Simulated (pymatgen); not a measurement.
# Site occupancy in a powder pattern: S for O in Ba₃Cr₂O₈

Ba₃Cr₂O₈, trigonal, space group R3̄m (No. 166), a = 5.745 Å and c = 21.388 Å. Kinematic patterns for neutrons of 1.5402 Å, with 50 % of the O atoms replaced at random by S. Each pattern is scaled to its strongest line.

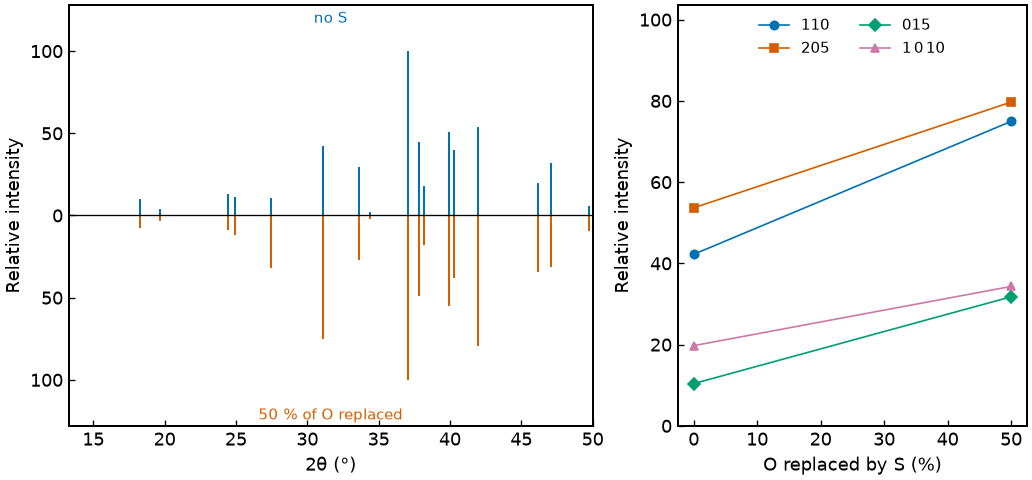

(110) at 31.10° changes most, from 42 % of the strongest line to 75 %. For neutrons O has a scattering length of 5.8 fm and S one of 2.8 fm, so the site's average goes to 4.3 fm. The cell was kept fixed, so the lines stay where they are; in a real solid solution the lattice constants would change too and shift them.

Values given without a source come from calculations.

Run times and hardware (pymatgen, neutron powder pattern, Ba3Cr2O8): 2 runs, 4 to 4.3 s each, on 1 thread of Intel Xeon Platinum 8375C at 2.90GHz (Ice Lake), shared host.
